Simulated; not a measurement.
Co3Si6F: single-point calculation

Co3Si6F (slab, 10 atoms in the cell), computed with DFT, PBEsol, plane waves, PAW, no spin polarisation.

The structure derives from an entry of the Crystallography Open Database. Figures and captions count atoms from 1; the log counts them from 0 in places.

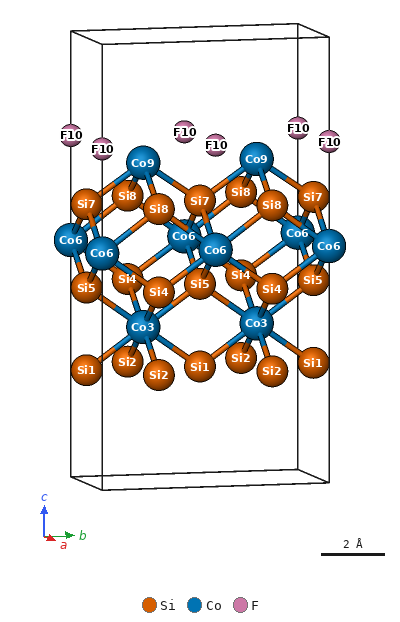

Fig. 1: The structure (ball-and-stick view of the 1 × 2 repeat of the cell, with the vacuum cut short, seen slightly off an axis; atoms are numbered from 1 in the order of the input). An atom can appear more than once, as a periodic image.

### The input
```yaml
crystal:
  lattice:
    - [3.7565103743, 0.0, 0.0]
    - [0.0, 3.7565103743, 0.0]
    - [0.0, 0.0, 25.6406348981]
  atoms:
    - { symbol: Si, position: [0.5, 0.0, 0.3315050518] }
    - { symbol: Si, position: [0.0, 0.5, 0.3315050518] }
    - { symbol: Co, position: [0.5, 0.5, 0.3833027934] }
    - { symbol: Si, position: [0.0, 0.5, 0.4351005349] }
    - { symbol: Si, position: [0.5, 0.0, 0.4351005349] }
    - { symbol: Co, position: [0.0, 0.0, 0.4862683242] }
    - { symbol: Si, position: [0.5, 0.0, 0.5395536235] }
    - { symbol: Si, position: [0.0, 0.5, 0.5395536235] }
    - { symbol: Co, position: [0.5, 0.5, 0.5893859596] }
    - { symbol: F, position: [0.0, 1.0, 0.617357094] }
basis:
  ecutwfc: "400 eV"
kpoints:
  mp_grid: { grid: [8, 8, 1] }
hamiltonian:
  xc: pbesol
scf:
  occupations: { method: gaussian, width: 0.1 }
  initial_density: { chi_scale: 0.3 }
output:
  forces: true
  eigenvalues: true
efield:
  axis: 3
  dipole_correction: true
  ramp_width: 0.04
```

Run as:
```bash
dft run input.yaml --threads 2 --pin off --max-ram 5120MiB --backend cpu --events-out ev --progress --plain --runs-dir out
```

### What the program printed
```
Warning: basis.ecutwfc = 400 eV is below the records' recommended 420 eV, and the density's cutoff is lower with it unless basis.ecutrho_ratio is high enough to keep the records' density cutoff: compare with a run at a higher cutoff
Engine: dft, aarch64-unknown-linux-gnu
Pseudopotentials: kind: paw
Pseudopotential: Si, paw, valence charge 4, recommended cutoff 420 eV (normal), Si.paw
Pseudopotential: Co, paw, valence charge 17, recommended cutoff 420 eV (normal), Co.paw
Pseudopotential: F, paw, valence charge 7, recommended cutoff 420 eV (normal), F.paw
Functional definition: PBEsol
  exchange = pbesol_x
  correlation = pbesol_c
Crystal: 10 atoms, lattice volume = 361.824 Å³
Basis set: ecut = 400 eV, 6555 PW (Γ), exchange–correlation on 50×50×360 points (8 copies of the dense FFT grid, shifted against one another)
Bands: 51, of which v1, the nominal top of the filled ones, is band 41 counted from 1 (40 counted from 0)
Symmetry: 8 space group operations
Space group: P4mm (ITA 99), of the structure as read, at distance tolerance 7.1e-5 Å
k-points: 15 of 64
Non-local potential: Si, projectors of the file, l = 0: 2, l = 1: 2, l = 2: 2
Non-local potential: Co, projectors of the file, l = 0: 3, l = 1: 2, l = 2: 3, l = 3: 1
Non-local potential: F, projectors of the file, l = 0: 2, l = 1: 2, l = 2: 1
PAW form: soft (Blöchl's): semilocal exchange-correlation on the pseudo side does not see the compensation charge
PAW frozen core: Si, regenerated for the run's functional, and the local potential with it (the file was generated under x = pbe(κ = 0.804, μ = 0.2195149727645171), c = pbe(β = 0.06672455060314922))
PAW frozen core: Co, regenerated for the run's functional, and the local potential with it (the file was generated under x = pbe(κ = 0.804, μ = 0.2195149727645171), c = pbe(β = 0.06672455060314922))
PAW frozen core: F, regenerated for the run's functional, and the local potential with it (the file was generated under x = pbe(κ = 0.804, μ = 0.2195149727645171), c = pbe(β = 0.06672455060314922))
PAW one-centre angular grid: Si, 110 points (default); XC on 64 Gauss nodes
PAW one-centre angular grid: Co, 590 points (default); XC on 64 Gauss nodes
PAW one-centre angular grid: F, 110 points (default); XC on 64 Gauss nodes
Initial density: superposition of atomic densities (chi_scale 0.3, normalization cell), built separately for each of the 2 bonded fragments (scf.initial_density.interfragment_charge_transfer: auto; true builds it for the cell as a whole; a typed value also counts as a typed key of the start: scf.initial_density.chi_scale says what that changes, if anything)
Initial wavefunctions: pseudopotential atomic-orbital guess
Functional: x = pbesol(κ = 0.804, μ = 0.12345679012345678), c = pbesol(β = 0.046)
SCF iter   1: F=—  HF=-19815.910630 eV  |F-HF|=—  |Δ(HF+E_count)|=         —  Δρ=9.82e-2  dr2=9.27e1  ethr=3.10e-3  p=0.064 e·Å  D=3.19e-2 V/Å  ΔV_dip=-0.82 eV  dr2_dipole=2.28e1  V_vac-E_F(+/−)=7.94/8.75 eV  ⟨swp⟩=12.7  Hψ=4237  notcnv=0  defer=3
efield: sawtooth ramp at fractional position 0.9544 (placed from the atoms, in the widest stretch of the axis that holds none; the zero of the levels goes with the place), width 0.0400; the density the first Hamiltonian is built on has a dipole p = 0.064 e·Å; the dipole correction subtracts the counter field D = 3.19e-2 V/Å, which shifts the + side's vacuum level by -0.82 eV against the − side's; the planar-averaged density in the ramp window peaks in size at 3.3e-6 e/Å³
preconditioner: auto → LDOS  [metal: Δε(μ)=0.014 eV  Ē_g=7.908 eV  σ=0.100 eV  W_gap=0.08  n_scr=60 (ndim 8)  ℏωp=14.9 eV  f_vac=0.584  D(μ)=6.32/eV (n_scr^D=34)  β→1.0]
SCF iter   2: F=—  HF=-19808.891421 eV  |F-HF|=—  |Δ(HF+E_count)|=    7.02e0  Δρ=3.70e-2  dr2=4.88e0  ethr=3.10e-3  p=0.062 e·Å  D=3.12e-2 V/Å  ΔV_dip=-0.80 eV  dr2_dipole=1.25e0  V_vac-E_F(+/−)=4.38/5.18 eV  ⟨swp⟩=4.7  Hψ=2046  notcnv=0  defer=49
SCF iter   3: F=—  HF=-19810.124934 eV  |F-HF|=—  |Δ(HF+E_count)|=    1.23e0  Δρ=7.02e-2  dr2=1.14e1  ethr=3.10e-3  p=-0.228 e·Å  D=-1.14e-1 V/Å  ΔV_dip=2.92 eV  dr2_dipole=4.72e-2  V_vac-E_F(+/−)=7.98/5.07 eV  ⟨swp⟩=4.9  Hψ=2071  notcnv=0  defer=43
SCF iter   4: F=—  HF=-19808.630061 eV  |F-HF|=—  |Δ(HF+E_count)|=    1.49e0  Δρ=2.50e-2  dr2=1.83e0  ethr=3.10e-3  p=-0.110 e·Å  D=-5.48e-2 V/Å  ΔV_dip=1.41 eV  dr2_dipole=1.16e-1  V_vac-E_F(+/−)=6.16/4.75 eV  ⟨swp⟩=4.1  Hψ=1655  notcnv=0  defer=43
SCF iter   5: F=—  HF=-19808.516368 eV  |F-HF|=—  |Δ(HF+E_count)|=   1.14e-1  Δρ=4.66e-3  dr2=5.56e-2  ethr=2.23e-3  p=-0.094 e·Å  D=-4.68e-2 V/Å  ΔV_dip=1.20 eV  dr2_dipole=5.41e-3  V_vac-E_F(+/−)=6.02/4.82 eV  ⟨swp⟩=2.3  Hψ=1126  notcnv=0  defer=46
SCF iter   6: F=—  HF=-19808.525925 eV  |F-HF|=—  |Δ(HF+E_count)|=   9.56e-3  Δρ=1.49e-3  dr2=7.33e-3  ethr=6.78e-5  p=-0.091 e·Å  D=-4.57e-2 V/Å  ΔV_dip=1.17 eV  dr2_dipole=2.13e-4  V_vac-E_F(+/−)=6.01/4.84 eV  ⟨swp⟩=2.1  Hψ=1191  notcnv=0  defer=48
SCF iter   7: F=—  HF=-19808.529469 eV  |F-HF|=—  |Δ(HF+E_count)|=   3.54e-3  Δρ=5.95e-4  dr2=8.41e-4  ethr=8.94e-6  p=-0.086 e·Å  D=-4.31e-2 V/Å  ΔV_dip=1.10 eV  dr2_dipole=2.60e-5  V_vac-E_F(+/−)=5.93/4.83 eV  ⟨swp⟩=2.0  Hψ=1319  notcnv=0  defer=48
SCF iter   8: F=—  HF=-19808.529862 eV  |F-HF|=—  |Δ(HF+E_count)|=   3.93e-4  Δρ=1.98e-4  dr2=1.21e-4  ethr=1.03e-6  p=-0.085 e·Å  D=-4.24e-2 V/Å  ΔV_dip=1.09 eV  dr2_dipole=3.44e-6  V_vac-E_F(+/−)=5.91/4.82 eV  ⟨swp⟩=2.1  Hψ=1039  notcnv=0  defer=48
SCF iter   9: F=—  HF=-19808.529905 eV  |F-HF|=—  |Δ(HF+E_count)|=   4.30e-5  Δρ=1.48e-4  dr2=5.20e-5  ethr=1.48e-7  p=-0.084 e·Å  D=-4.22e-2 V/Å  ΔV_dip=1.08 eV  dr2_dipole=2.81e-7  V_vac-E_F(+/−)=5.90/4.82 eV  ⟨swp⟩=2.3  Hψ=1225  notcnv=0  defer=48
SCF iter  10: F=—  HF=-19808.529669 eV  |F-HF|=—  |Δ(HF+E_count)|=   2.36e-4  Δρ=5.84e-5  dr2=1.27e-5  ethr=6.34e-8  p=-0.084 e·Å  D=-4.22e-2 V/Å  ΔV_dip=1.08 eV  dr2_dipole=4.86e-7  V_vac-E_F(+/−)=5.90/4.82 eV  ⟨swp⟩=2.0  Hψ=1010  notcnv=0  defer=48
SCF iter  11: F=—  HF=-19808.529671 eV  |F-HF|=—  |Δ(HF+E_count)|=   2.13e-6  Δρ=1.76e-5  dr2=9.53e-7  ethr=1.54e-8  p=-0.084 e·Å  D=-4.22e-2 V/Å  ΔV_dip=1.08 eV  dr2_dipole=7.03e-8  V_vac-E_F(+/−)=5.90/4.82 eV  ⟨swp⟩=1.9  Hψ=891  notcnv=0  defer=48
SCF iter  12: F=—  HF=-19808.529674 eV  |F-HF|=—  |Δ(HF+E_count)|=   2.64e-6  Δρ=1.48e-5  dr2=7.88e-7  ethr=1.16e-9  p=-0.084 e·Å  D=-4.22e-2 V/Å  ΔV_dip=1.08 eV  dr2_dipole=1.14e-7  V_vac-E_F(+/−)=5.90/4.82 eV  ⟨swp⟩=2.2  Hψ=1234  notcnv=0  defer=48
SCF iter  13: F=—  HF=-19808.529675 eV  |F-HF|=—  |Δ(HF+E_count)|=   1.08e-6  Δρ=5.67e-6  dr2=1.64e-7  ethr=9.61e-10  p=-0.084 e·Å  D=-4.22e-2 V/Å  ΔV_dip=1.08 eV  dr2_dipole=3.22e-8  V_vac-E_F(+/−)=5.90/4.82 eV  ⟨swp⟩=1.2  Hψ=726  notcnv=0  defer=48
SCF iter  14: F=-19808.529676 eV  HF=-19808.529676 eV  |F-HF|=1.50e-7  |Δ(HF+E_count)|=   4.97e-7  Δρ=2.37e-6  dr2=1.20e-8  ethr=1.22e-10  p=-0.084 e·Å  D=-4.22e-2 V/Å  ΔV_dip=1.08 eV  dr2_dipole=2.84e-10  V_vac-E_F(+/−)=5.90/4.82 eV  ⟨swp⟩=19.2  Hψ=4236  notcnv=0
SCF 1 converged in 14 iterations: F = -19808.529676 eV  dr2 = 1.20e-8
  greatest PAW one-centre occupation: 1.001 electrons in one spin orbital (limit 2), on the Co atom at site 8 (counted from 0), in its partial waves of l = 1
```

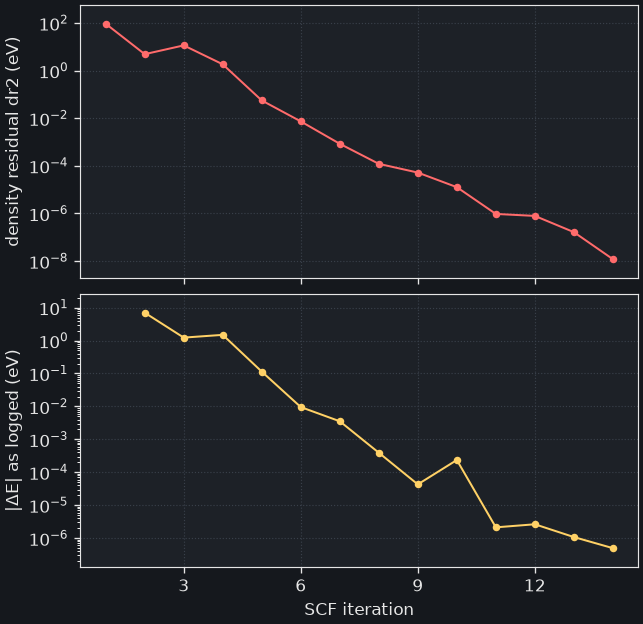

Fig. 2: Convergence of the self-consistent field: density residual dr2 and size of the energy change against the SCF iteration. The residual comes down, with one marked jump up, by a factor of about 2.5, at step 3.

```
SCF converged after 14 iterations
Free energy (F): -19808.529676 eV
Harris-Foulkes:  -19808.529676 eV  (|F-HF|=1.50e-7)
Internal energy: -19808.509775 eV  (E = F + TS)
E sigma→0 (E₀):  -19808.519726 eV
Entropy (-TS):   -0.019900 eV (-1.990 meV/atom)
Fermi energy:    0.676969 eV
Dipole field:    D = -0.042180 V/Å  (p = -0.084341 e·Å, saw-weighted, corrected)
Work function:   Φ+ = 5.9027 eV   Φ− = 4.8212 eV
Levels:          The Fermi level and band energies are counted from a zero that moves with the ramp; work functions are not
--- Per-component energies (eV) ---
  E_band       = -1804.964523
  E_kinetic    = 1835.541523
  E_local      = -95987.043424  (includes V_loc(G=0)·N_el)
  E_nonlocal   = 1598.271190
  E_hartree    = 46657.560553
  E_xc         = -886.835242
  E_vxc        = -1005.113543  (∫ρ·V_xc dr)
  E_paw        = -7644.135116  (= ΣΔE_a)
  E_vpaw       = -1562.462686  (= ΣTr[D̂ρ^β])
  E_aug_tail   = 0.002647  (compensation charges beyond the density's cutoff)
  E_efield     = 0.001779  (sawtooth field / dipole correction)
  E_vefield    = 0.727843  (∫n·V_field dr)
  E_ewald      = 34617.329251
  E_core_change = 0.797064  (= ΣΔE_core)
  E_smearing   = -0.019900  (= −TS)
  E_closure    = -0.000000  (closes the sum)
  Σ components = -19808.529676   (vs F -19808.529676, Δ=0.00e0)
--- Forces (eV/Å), atoms counted from 1 ---
  atom   1  Si     0.00000000     0.00000000     0.10281238
  atom   2  Si     0.00000000     0.00000000     0.10281238
  atom   3  Co    -0.00000000     0.00000000    -0.12852328
  atom   4  Si     0.00000000     0.00000000    -0.04087382
  atom   5  Si    -0.00000000     0.00000000    -0.04087382
  atom   6  Co     0.00000000     0.00000000     0.00272283
  atom   7  Si    -0.00000000     0.00000000     0.00123825
  atom   8  Si    -0.00000000     0.00000000     0.00123825
  atom   9  Co     0.00000000     0.00000000     0.00153853
  atom  10  F     -0.00000000     0.00000000    -0.00217704
  max |Σ_I F_I| component: 8.54e-5 eV/Å
--- Band table (eV; the first three rows and the last of 15) ---
  k-point 0: bands = ["-93.8584", "-93.8355", "-93.3283", "-57.3748", "-57.3748", "-57.2937", "-57.2923", "-57.2923", "-57.2292", "-56.9497", "-56.7371", "-56.7371", "-20.8065", "-12.1757", "-10.8045", "-9.0923", "-5.4752", "-5.2901", "-4.4418", "-3.5040", "-3.5040", "-3.3013", "-3.3013", "-3.0043", "-2.5907", "-2.5907", "-2.3482", "-2.3482", "-2.3268", "-1.8260", "-1.2514", "-1.1968", "-0.9300", "-0.7346", "-0.7346", "-0.6875", "-0.1393", "-0.1061", "0.7853", "0.7855", "0.7855", "1.7963", "2.1773", "2.5257", "3.0103", "3.0103", "3.6391", "3.9111", "4.2688", "4.6830", "5.0818"]
  k-point 1: bands = ["-93.8584", "-93.8355", "-93.3283", "-57.3750", "-57.3748", "-57.2937", "-57.2925", "-57.2923", "-57.2292", "-56.9497", "-56.7373", "-56.7371", "-20.8013", "-12.0167", "-10.6541", "-8.9587", "-5.9211", "-5.1658", "-4.8951", "-3.8943", "-3.4386", "-3.3596", "-3.2554", "-3.0778", "-2.7851", "-2.5608", "-2.3805", "-2.3528", "-2.0418", "-1.7454", "-1.3040", "-1.0065", "-0.9455", "-0.9207", "-0.7165", "-0.5160", "-0.1694", "-0.0962", "0.3228", "0.8104", "1.0876", "1.7759", "2.1526", "2.7336", "3.0242", "3.0431", "3.5113", "4.2089", "4.5320", "5.1515", "5.3606"]
  k-point 2: bands = ["-93.8584", "-93.8355", "-93.3283", "-57.3756", "-57.3748", "-57.2936", "-57.2930", "-57.2922", "-57.2291", "-56.9496", "-56.7377", "-56.7370", "-20.7885", "-11.5445", "-10.2091", "-8.5632", "-7.0732", "-5.9902", "-4.9022", "-4.7380", "-3.3476", "-3.2723", "-3.2016", "-3.1325", "-2.8650", "-2.5213", "-2.3253", "-2.2014", "-1.7028", "-1.5032", "-1.4324", "-1.1248", "-0.9739", "-0.7828", "-0.5623", "-0.5476", "-0.2905", "0.0052", "0.2006", "0.4841", "0.8728", "1.8228", "2.2259", "2.3506", "3.0267", "3.0779", "3.5494", "4.0989", "4.6788", "4.9814", "5.3085"]
  k-point 14: bands = ["-93.8584", "-93.8355", "-93.3283", "-57.3762", "-57.3762", "-57.2937", "-57.2937", "-57.2933", "-57.2288", "-56.9494", "-56.7382", "-56.7382", "-20.7456", "-8.0728", "-8.0728", "-7.0245", "-7.0245", "-6.3067", "-6.2477", "-5.9530", "-5.9530", "-5.1430", "-5.0035", "-3.7079", "-3.5117", "-3.2449", "-3.2449", "-1.9244", "-1.9244", "-1.7394", "-1.4821", "-1.3343", "-1.1632", "-1.1632", "-0.9396", "-0.8088", "-0.5342", "-0.3784", "-0.3690", "-0.2300", "-0.2300", "-0.1546", "0.1857", "1.3328", "1.3328", "3.5664", "3.8496", "3.8496", "4.4898", "4.9512", "6.7454"]
```

### Summary

| quantity | value |
| --- | --- |
| outcome | converged |
| electrons treated | 82 |
| free energy | −19808.5297 eV |
| Fermi energy | 0.677 eV |
| gap on the k-point mesh | none (metallic) |
| largest force (length of the vector) | 0.129 eV/Å |
| hardware | 2 threads of Arm Neoverse V2, 24 GiB of memory available, shared host |
| wall time | 19 s (CPU time 38 s) |
| peak memory | 0.59 GiB |

### Remarks

Settings chosen away from the usual ones: basis.ecutwfc set to 400 eV (from 420); scf.initial_density.chi_scale set to 0.3. These settings are looser than, or depart from, a standard set-up, so the numbers are not reference values for this system. Warnings of the run: the cutoff is below the recommended one. The run has no spin polarisation, so a magnetic state may lie lower.
